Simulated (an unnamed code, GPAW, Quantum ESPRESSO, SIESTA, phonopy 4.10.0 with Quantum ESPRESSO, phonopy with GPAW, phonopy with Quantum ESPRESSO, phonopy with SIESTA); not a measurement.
# CsLiMoO4 (F-43m): zone-centre modes from displaced atoms

Is this structure of CsLiMoO4 (F-43m) stable at the zone centre, and do the programs agree?

Method: DFT LDA, plane waves, GBRV ultrasoft pseudopotentials (first level), in Quantum ESPRESSO 7.5.

### 1. The starting structure

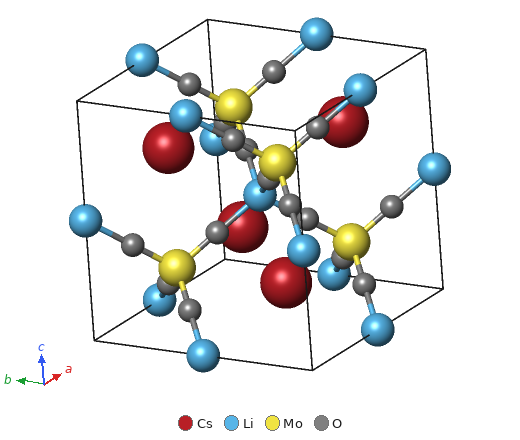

The cell as given, from a free direction (caesium red, lithium blue, molybdenum yellow, oxygen grey). This picture shows the conventional cell, with its axes. Some periodic images of atoms are drawn too.

### 2. A first look

A cheap run with smearing and empty bands tells whether the crystal has a gap, which sets the smearing width and the k meshes later on.

This step: DFT LDA, scalar-relativistic, plane waves, PAW; PAW set soft_1 (unnamed code).

The input, input.yaml:

```yaml
crystal:
  lattice:
    - [0.0, 4.19603097, 4.19603097]
    - [4.19603097, 0.0, 4.19603097]
    - [4.19603097, 4.19603097, 0.0]
  atoms:
    - { symbol: Cs, position: [0.75, 0.75, 0.75] }
    - { symbol: Li, position: [0.5, 0.5, 0.5] }
    - { symbol: Mo, position: [0.25, 0.25, 0.25] }
    - { symbol: O, position: [0.88636748, 0.37121084, 0.37121084] }
    - { symbol: O, position: [0.37121084, 0.37121084, 0.88636748] }
    - { symbol: O, position: [0.37121084, 0.88636748, 0.37121084] }
    - { symbol: O, position: [0.37121084, 0.37121084, 0.37121084] }
kpoints:
  mp_grid: { grid: [4, 4, 4] }
hamiltonian:
  xc: lda
  pseudopotentials: { kind: paw, paw: { folder: soft_1 }, xc_functional: pbe }
scf:
  occupations: { method: gaussian, width: 0.1 }
output:
  forces: true
  stress: true
  eigenvalues: true
```

Started as:

```bash
$ dft run input.yaml --threads 4 --pin off --max-ram 9216MiB --backend cpu --events-out ev --progress --plain --runs-dir out
```

Numbers of over 12 decimals in the logs are rounded to 6 here.

The program printed:

```text
Engine: dft, x86_64-unknown-linux-gnu
Pseudopotentials: kind: paw
Pseudopotential: Cs, paw, valence charge 9, recommended cutoff 420 eV (normal), soft_1/Cs.paw
Pseudopotential: Li, paw, valence charge 3, recommended cutoff 420 eV (normal), soft_1/Li.paw
Pseudopotential: Mo, paw, valence charge 14, recommended cutoff 420 eV (normal), soft_1/Mo.paw
Pseudopotential: O, paw, valence charge 6, recommended cutoff 420 eV (normal), soft_1/O.paw
Functional definition: SPW92
  exchange = slater_x
  correlation = pw_c
Crystal: 7 atoms, lattice volume = 147.756 Å³
Basis set: ecut = 420 eV, 2891 PW (Γ)
Bands: 32, of which v1, the nominal top of the filled ones, is band 25 counted from 1 (24 counted from 0)
Symmetry: 24 space group operations
Space group: F-43m (ITA 216), of the structure as read, at distance tolerance 5.3e-5 Å
k-points: 8 of 64 (time reversal used)
[...]
atom   2  Li     0.00000000    -0.00000000    -0.00000000
  atom   3  Mo     0.00000000    -0.00000000     0.00000000
  atom   4  O     -0.05201468     0.05201468     0.05201468
  atom   5  O      0.05201468     0.05201468    -0.05201468
  atom   6  O      0.05201468    -0.05201468     0.05201468
  atom   7  O     -0.05201468    -0.05201468    -0.05201468
  max |Σ_I F_I| component: 2.22e-16 eV/Å
--- Stress (GPa, compression-positive) ---
       -2.048942       0.000000      -0.000000
        0.000000      -2.048942       0.000000
       -0.000000       0.000000      -2.048942
  P = ⅓ Tr σ = -2.0489 GPa (-20.489 kbar)
--- Band table (eV; the first three rows and the last of 8) ---
  k-point 0: bands = [... 21 lower, 0.4151, 1.6949, 1.6949, 1.6949, 6.1682, 6.3372, 6.3372, 8.4491, ... 2 higher]
  k-point 1: bands = [... 21 lower, 0.6282, 1.5117, 1.5117, 1.6975, 6.4237, 6.4237, 6.8235, 8.0414, ... 2 higher]
  k-point 2: bands = [... 21 lower, 0.8592, 1.2151, 1.2151, 1.7002, 6.5189, 6.5189, 7.4454, 8.1756, ... 2 higher]
  k-point 7: bands = [... 21 lower, 1.1097, 1.3198, 1.3795, 1.3935, 6.2807, 6.6781, 7.5292, 8.1736, ... 2 higher]
[key lines of the parts left out:]
SCF converged after 9 iterations
Free energy (F): -12775.495575 eV
Fermi energy:    3.919801 eV
```

Run time: 2.2 s. Hardware: 4 threads of Intel Xeon at 2.70GHz, shared host; peak memory 0.43 GiB.

Worked out from the results:

```yaml
pressure: -2.049 GPa
gap_on_the_k_mesh: 4.437 eV
volume_per_atom: 21.11 Å³
```

A gap of 4.4 eV opens on this mesh, so the crystal is taken as an insulator; the start stands at -2.0 GPa.

### 3. The level's own cell, Quantum ESPRESSO LDA

A level has its own equilibrium cell, which is sought here; levels that aren't relaxed below take the first one's cell. Plane waves with GBRV ultrasoft potentials: the basis doesn't move with the atoms and converges with the cutoff.

This step: DFT LDA, plane waves, GBRV ultrasoft pseudopotentials (Quantum ESPRESSO 7.5).

The input, relax.py:

```python
import os
import numpy as np
from ase.io import read, write
from ase.calculators.espresso import Espresso, EspressoProfile
from ase.constraints import FixSymmetry
from ase.optimize import BFGS
from ase.filters import FrechetCellFilter

def calculator(label):
    return Espresso(profile=EspressoProfile(command='mpirun -n 4 pw.x -nk 4', pseudo_dir=os.path.abspath('pseudo')), directory=label,
                    pseudopotentials={'Cs': 'Cs.upf', 'Li': 'Li.upf', 'Mo': 'Mo.upf', 'O': 'O.upf'}, kpts=(4, 4, 4),
                    input_data=dict(ecutwfc=61.0, ecutrho=366.0, occupations='smearing', smearing='gaussian', degauss=0.002, conv_thr=1e-10,
                                    mixing_beta=0.7, electron_maxstep=200, tprnfor=True, tstress=True, disk_io='none'))

atoms = read('POSCAR')
atoms.set_constraint(FixSymmetry(atoms, symprec=1e-3))
atoms.calc = calculator('relax')
opt = BFGS(FrechetCellFilter(atoms), trajectory='relax.traj')
if not opt.run(fmax=0.002, steps=80):
    raise RuntimeError('relaxation not converged')
print('cell', atoms.cell.cellpar().round(4), 'volume per atom', round(atoms.get_volume() / len(atoms), 4))
```

The input, POSCAR:

```
Cs Li Mo O 
 1.0000000000000000
     0.0000000000000000    4.1960309699999998    4.1960309699999998
     4.1960309699999998    0.0000000000000000    4.1960309699999998
     4.1960309699999998    4.1960309699999998    0.0000000000000000
 Cs  Li  Mo  O  
   1   1   1   4
Direct
  0.7500000000000000  0.7500000000000000  0.7500000000000000
  0.5000000000000000  0.5000000000000000  0.5000000000000000
  0.2500000000000000  0.2500000000000000  0.2500000000000000
  0.8863674800000001  0.3712108400000001  0.3712108399999999
  0.3712108399999999  0.3712108399999999  0.8863674800000001
  0.3712108400000001  0.8863674800000001  0.3712108399999999
  0.3712108400000000  0.3712108400000000  0.3712108400000000
```

Started as:

```bash
$ python relax.py
```

The program printed:

```text
[clock times left out]
Step          Energy          fmax
BFGS:    0    -4714.299494        0.233361
BFGS:    1    -4714.301688        0.218765
BFGS:    2    -4714.331100        0.347731
BFGS:    3    -4714.336695        0.215453
BFGS:    4    -4714.338291        0.024844
BFGS:    5    -4714.338427        0.001314
cell [ 5.8392  5.8392  5.8392 60.     60.     60.    ] volume per atom 20.1121
```

Step by step:

| step | energy less that of the first step (eV) | largest force (eV/Å) | volume (Å³) |
| --- | --- | --- | --- |
| 1 | 0.0000 | 0.0055 | 147.76 |
| 2 | -0.0022 | 0.0366 | 147.55 |
| 3 | -0.0316 | 0.3518 | 142.74 |
| 4 | -0.0372 | 0.2187 | 141.22 |
| 5 | -0.0388 | 0.0253 | 140.68 |
| 6 | -0.0389 | 0.0013 | 140.78 |

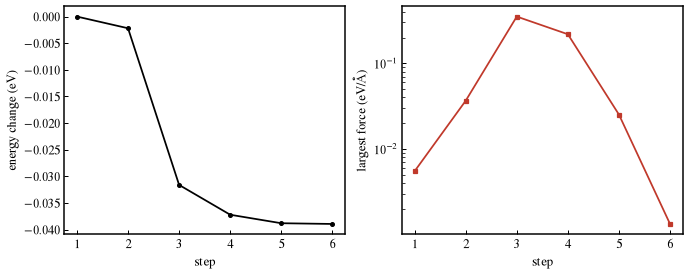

Energy and largest force along the relaxation.

```csv
"conventional cell, symmetrised",before,after,change
a (Å),8.392,8.258,-1.6 %
b (Å),8.392,8.258,-1.6 %
c (Å),8.392,8.258,-1.6 %
volume (Å³/atom),21.11,20.11,-4.7 %
```

The atoms that moved most (Å, as changes of fractional coordinates times the final cell):

| atom | dx | dy | dz | length |
| --- | --- | --- | --- | --- |
| O7 | 0.013 | 0.013 | 0.013 | 0.022 |
| O4 | 0.013 | -0.013 | -0.013 | 0.022 |
| O5 | -0.013 | -0.013 | 0.013 | 0.022 |
| O6 | -0.013 | 0.013 | -0.013 | 0.022 |

The relaxed structure:

```xyz
7
Lattice="0.0000 4.1290 4.1290 4.1290 0.0000 4.1290 4.1290 4.1290 0.0000" Properties=species:S:1:pos:R:3 pbc="T T T"
Cs    6.1935    6.1935    6.1935
Li    4.1290    4.1290    4.1290
Mo    2.0645    2.0645    2.0645
O     3.0780    5.1799    5.1799
O     5.1799    5.1799    3.0780
O     5.1799    3.0780    5.1799
O     3.0780    3.0780    3.0780
```

Worked out from the results:

```
volume per atom : 20.11 Å³
```

The cutoff is raised for this step, since the stress converges more slowly than the forces and a low one would shrink the cell.

### 4. Displaced cells, Quantum ESPRESSO LDA (own cell)

At the zone centre all cells move alike, so single atoms of the unit cell are moved, by 0.02 Å along the few directions that symmetry leaves unlike.

The input, forces.py:

```python
import os
import numpy as np
from ase.io import read, write
from ase.calculators.espresso import Espresso, EspressoProfile
from glob import glob

def calculator(label):
    return Espresso(profile=EspressoProfile(command='mpirun -n 4 pw.x -nk 4', pseudo_dir=os.path.abspath('pseudo')), directory=label,
                    pseudopotentials={'Cs': 'Cs.upf', 'Li': 'Li.upf', 'Mo': 'Mo.upf', 'O': 'O.upf'}, kpts=(4, 4, 4),
                    input_data=dict(ecutwfc=45.0, ecutrho=270.0, occupations='smearing', smearing='gaussian', degauss=0.002, conv_thr=1e-10,
                                    mixing_beta=0.7, electron_maxstep=200, tprnfor=True, tstress=False, disk_io='none'))

forces = []
for name in sorted(glob('POSCAR-*')):
    atoms = read(name, format='vasp')
    atoms.calc = calculator(name.replace('POSCAR', 'disp'))
    forces.append(atoms.get_forces())
    print(name, 'energy', round(atoms.get_potential_energy(), 6), 'eV  largest force', round(float(abs(forces[-1]).max()), 5), 'eV/A', flush=True)
np.save('forces.npy', np.array(forces))
```

The input, POSCAR:

```
Cs Li Mo O 
 1.0000000000000000
     0.0000000000000000    4.1289728000000006    4.1289728000000006
     4.1289728000000006    0.0000000000000000    4.1289728000000006
     4.1289728000000006    4.1289728000000006    0.0000000000000000
 Cs  Li  Mo  O  
   1   1   1   4
Direct
  0.7500000000000000  0.7500000000000000  0.7500000000000001
  0.5000000000000000  0.5000000000000000  0.5000000000000000
  0.2500000000000000  0.2500000000000000  0.2500000000000000
  0.8817899750000001  0.3727366750000001  0.3727366750000000
  0.3727366749999999  0.3727366749999999  0.8817899750000001
  0.3727366750000001  0.8817899750000001  0.3727366750000000
  0.3727366750000000  0.3727366750000000  0.3727366750000001
```

The input, displace.py:

```python
import phonopy
from phonopy.interface.calculator import read_crystal_structure, write_supercells_with_displacements

cell, info = read_crystal_structure('POSCAR', interface_mode='vasp')
ph = phonopy.Phonopy(cell, supercell_matrix=[1, 1, 1], primitive_matrix='P')
ph.generate_displacements(distance=0.02)
write_supercells_with_displacements('vasp', ph.supercell, ph.supercells_with_displacements)
ph.save('phonopy_disp.yaml')
print(len(ph.supercells_with_displacements), 'displaced supercells of', len(ph.supercell), 'atoms')
```

Started as:

```bash
$ python displace.py
$ python forces.py
```

The program printed:

```text
POSCAR-001 energy -4714.28886 eV  largest force 0.01482 eV/A
POSCAR-002 energy -4714.287507 eV  largest force 0.09771 eV/A
POSCAR-003 energy -4714.276228 eV  largest force 0.89261 eV/A
POSCAR-004 energy -4714.282681 eV  largest force 0.43718 eV/A
POSCAR-005 energy -4714.283233 eV  largest force 0.4025 eV/A
```

The largest force components lie between 0.015 and 0.89 eV/Å. The forces are taken at 45 Ry, well under the cutoff of the relaxation, so they carry a larger basis error.

### 5. From forces to phonons, Quantum ESPRESSO LDA (own cell)

Forces over shifts give the constants, symmetry fills in the rest, and the drift of the forces is removed so that the acoustic modes vanish at Γ.

The input, phonons.py:

```python
import numpy as np
import phonopy

ph = phonopy.load('phonopy_disp.yaml', produce_fc=False, is_nac=False)
f = np.load('forces.npy')
ph.forces = f - f.mean(axis=1, keepdims=True)
ph.produce_force_constants()
ph.symmetrize_force_constants()
ph.run_qpoints([[0, 0, 0]])
print('THz', np.round(ph.qpoints.frequencies[0], 3))
ph.set_irreps([0, 0, 0], degeneracy_tolerance=0.05)
ph.show_irreps()
```

Started as:

```bash
$ python phonons.py
```

The program printed:

```text
THz [-2.97  -2.97  -2.97  -0.     0.     0.     1.133  1.133  1.133  8.757
  8.757  9.615  9.615  9.615 15.803 15.803 15.803 26.883 26.883 26.883
 29.239]

-------------------------------
  Irreducible representations
-------------------------------
q-point: [0. 0. 0.]
Point group: -43m
Point group at q-point: -43m

Original rotation matrices:

     1         2         3         4         5         6
 --------  --------  --------  --------  --------  --------
  1  0  0   0  1  0   0  0  1  -1 -1 -1  -1 -1 -1   1  0  0
  0  1  0   0  0  1  -1 -1 -1   1  0  0   0  0  1  -1 -1 -1
  0  0  1  -1 -1 -1   1  0  0   0  1  0   0  1  0   0  0  1

     7         8         9        10        11        12
 --------  --------  --------  --------  --------  --------
  0  1  0   0  0  1  -1 -1 -1   1  0  0   0  1  0   0  0  1
  1  0  0   0  1  0   1  0  0   0  1  0   0  0  1  -1 -1 -1
 -1 -1 -1   1  0  0   0  0  1  -1 -1 -1   1  0  0   0  1  0

    13        14        15        16        17        18
 --------  --------  --------  --------  --------  --------
  1  0  0   0  1  0   0  0  1  -1 -1 -1   0  1  0   0  0  1
 -1 -1 -1   1  0  0   0  1  0   0  0  1  -1 -1 -1   1  0  0
  0  1  0   0  0  1  -1 -1 -1   1  0  0   0  0  1  -1 -1 -1

    19        20        21        22        23        24
 --------  --------  --------  --------  --------  --------
 -1 -1 -1   1  0  0   0  0  1  -1 -1 -1   1  0  0   0  1  0
  0  1  0   0  0  1   1  0  0   0  1  0   0  0  1  -1 -1 -1
  1  0  0   0  1  0   0  1  0   0  0  1  -1 -1 -1   1  0  0

Transformation matrix:

 0.000  0.500  0.500
-0.500 -0.500  0.000
 0.500  0.000  0.500

Rotation matrices after transformation matrix:

     E        S4        C2        S4        C2        sgd
 --------  --------  --------  --------  --------  --------
  1  0  0   0  1  0  -1  0  0   0 -1  0   1  0  0   0  1  0
  0  1  0  -1  0  0   0 -1  0   1  0  0   0 -1  0   1  0  0
  0  0  1   0  0 -1   0  0  1   0  0 -1   0  0 -1   0  0  1

    C2        sgd       C3        sgd       C3        S4
 --------  --------  --------  --------  --------  --------
 -1  0  0   0 -1  0   0  0  1   0  0 -1   0  0  1   0  0 -1
  0  1  0  -1  0  0   1  0  0   0  1  0  -1  0  0   0 -1  0
  0  0 -1   0  0  1   0  1  0  -1  0  0   0 -1  0   1  0  0

    C3        sgd       C3        S4        C3        S4
 --------  --------  --------  --------  --------  --------
  0  0 -1   0  0  1   0  0 -1   0  0  1   0  1  0  -1  0  0
  1  0  0   0  1  0  -1  0  0   0 -1  0   0  0  1   0  0 -1
  0 -1  0   1  0  0   0  1  0  -1  0  0   1  0  0   0  1  0

    C3        sgd       C3        sgd       C3        S4
 --------  --------  --------  --------  --------  --------
  0 -1  0   1  0  0   0 -1  0   1  0  0   0  1  0  -1  0  0
  0  0  1   0  0 -1   0  0 -1   0  0  1   0  0 -1   0  0  1
 -1  0  0   0 -1  0   1  0  0   0  1  0  -1  0  0   0 -1  0

Character table:

  1 (  -2.970): T1
    ( 3,   0.0) ( 1,   0.0) ( 1, 180.0) ( 1,   0.0) ( 1, 180.0) ( 1, 180.0)
    ( 1, 180.0) ( 1, 180.0) ( 0,   0.0) ( 1, 180.0) ( 0,   0.0) ( 1,   0.0)
    ( 0,   0.0) ( 1, 180.0) ( 0,   0.0) ( 1,   0.0) ( 0,   0.0) ( 1,   0.0)
    ( 0,   0.0) ( 1, 180.0) ( 0,   0.0) ( 1, 180.0) ( 0,   0.0) ( 1,   0.0)

  4 (  -0.000): T2
    ( 3,   0.0) ( 1, 180.0) ( 1, 180.0) ( 1, 180.0) ( 1, 180.0) ( 1,   0.0)
    ( 1, 180.0) ( 1,   0.0) ( 0,   0.0) ( 1,   0.0) ( 0,   0.0) ( 1, 180.0)
    ( 0,   0.0) ( 1,   0.0) ( 0,   0.0) ( 1, 180.0) ( 0,   0.0) ( 1, 180.0)
    ( 0,   0.0) ( 1,   0.0) ( 0,   0.0) ( 1,   0.0) ( 0,   0.0) ( 1, 180.0)

  7 (   1.133): T2
    ( 3,   0.0) ( 1, 180.0) ( 1, 180.0) ( 1, 180.0) ( 1, 180.0) ( 1,   0.0)
    ( 1, 180.0) ( 1,   0.0) ( 0,   0.0) ( 1,   0.0) ( 0,   0.0) ( 1, 180.0)
    ( 0,   0.0) ( 1,   0.0) ( 0,   0.0) ( 1, 180.0) ( 0,   0.0) ( 1, 180.0)
    ( 0,   0.0) ( 1,   0.0) ( 0,   0.0) ( 1,   0.0) ( 0,   0.0) ( 1, 180.0)

 10 (   8.757): E
    ( 2,   0.0) ( 0,   0.0) ( 2,   0.0) ( 0,   0.0) ( 2,   0.0) ( 0,   0.0)
    ( 2,   0.0) ( 0,   0.0) ( 1, 180.0) ( 0,   0.0) ( 1, 180.0) ( 0,   0.0)
    ( 1, 180.0) ( 0,   0.0) ( 1, 180.0) ( 0,   0.0) ( 1, 180.0) ( 0,   0.0)
    ( 1, 180.0) ( 0,   0.0) ( 1, 180.0) ( 0,   0.0) ( 1, 180.0) ( 0,   0.0)

 12 (   9.615): T2
[...]
15 (  15.803): T2
[...]
18 (  26.883): T2
    ( 3,   0.0) ( 1, 180.0) ( 1, 180.0) ( 1, 180.0) ( 1, 180.0) ( 1,   0.0)
    ( 1, 180.0) ( 1,   0.0) ( 0,   0.0) ( 1,   0.0) ( 0,   0.0) ( 1, 180.0)
    ( 0,   0.0) ( 1,   0.0) ( 0,   0.0) ( 1, 180.0) ( 0,   0.0) ( 1, 180.0)
    ( 0,   0.0) ( 1,   0.0) ( 0,   0.0) ( 1,   0.0) ( 0,   0.0) ( 1, 180.0)

 21 (  29.239): A1
    ( 1,   0.0) ( 1,   0.0) ( 1,   0.0) ( 1,   0.0) ( 1,   0.0) ( 1,   0.0)
    ( 1,   0.0) ( 1,   0.0) ( 1,   0.0) ( 1,   0.0) ( 1,   0.0) ( 1,   0.0)
    ( 1,   0.0) ( 1,   0.0) ( 1,   0.0) ( 1,   0.0) ( 1,   0.0) ( 1,   0.0)
    ( 1,   0.0) ( 1,   0.0) ( 1,   0.0) ( 1,   0.0) ( 1,   0.0) ( 1,   0.0)
```

Worked out from the results:

```
highest optical zone-centre mode (no LO-TO term) : 975.3 cm⁻¹
lowest optical zone-centre mode                  : -99.05 cm⁻¹
```

No LO-TO term; unit eigenvectors of the mass-weighted matrix. The modes at Γ (shares of kinetic energy by element, %) (negative means imaginary):

```csv
mode,frequency (cm⁻¹),symmetry,Cs %,Li %,Mo %,O %
1,-99.0,T1,0,0,0,100
2,-99.0,T1,0,0,0,100
3,-99.0,T1,0,0,0,100
4,0.0,T2,44,2,32,21
5,0.0,T2,44,2,32,21
6,0.0,T2,44,2,32,21
7,37.8,T2,56,1,23,20
8,37.8,T2,56,1,23,20
9,37.8,T2,56,1,23,20
10,292.1,E,0,0,0,100
11,292.1,E,0,0,0,100
12,320.7,T2,0,2,21,77
13,320.7,T2,0,2,21,77
14,320.7,T2,0,2,21,77
15,527.1,T2,0,93,7,0
16,527.1,T2,0,93,7,0
17,527.1,T2,0,93,7,0
18,896.7,T2,0,1,17,82
19,896.7,T2,0,1,17,82
20,896.7,T2,0,1,17,82
21,975.3,A1,0,0,0,100
```

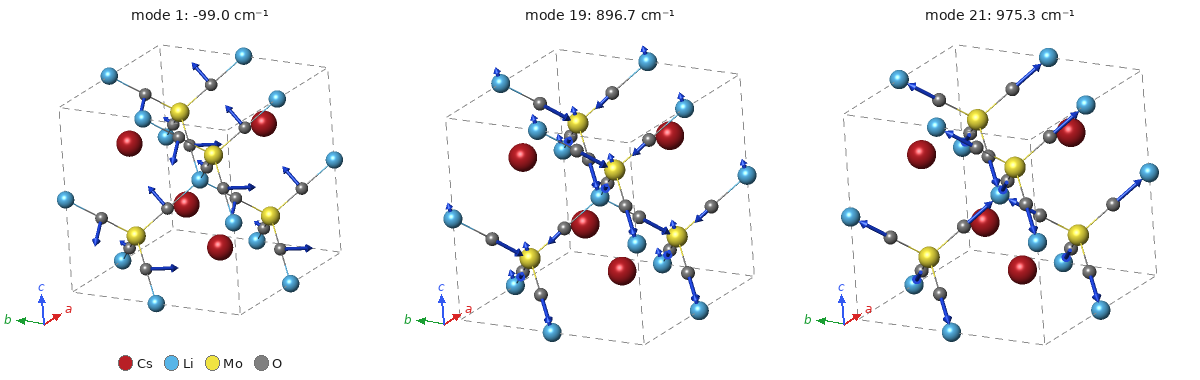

Displacement patterns of modes 1, 19 and 21 at Γ; arrows are exaggerated. Some periodic images of atoms are drawn too.

The lowest optical mode at Γ is imaginary, 99i cm⁻¹.

[end of part 1 of 3]

[Host names and launcher messages were left out of these logs when they were recorded.]

[Logs are printed without paths, hosts, clocks, repeated set-up lines and the standing remarks that a program may print on its own settings, such as how far it seeks lower states.]

[Hosts, paths, dates, database ids (printed as entryN), source tags and the programs' standing remarks are cut or masked in the printed files.]
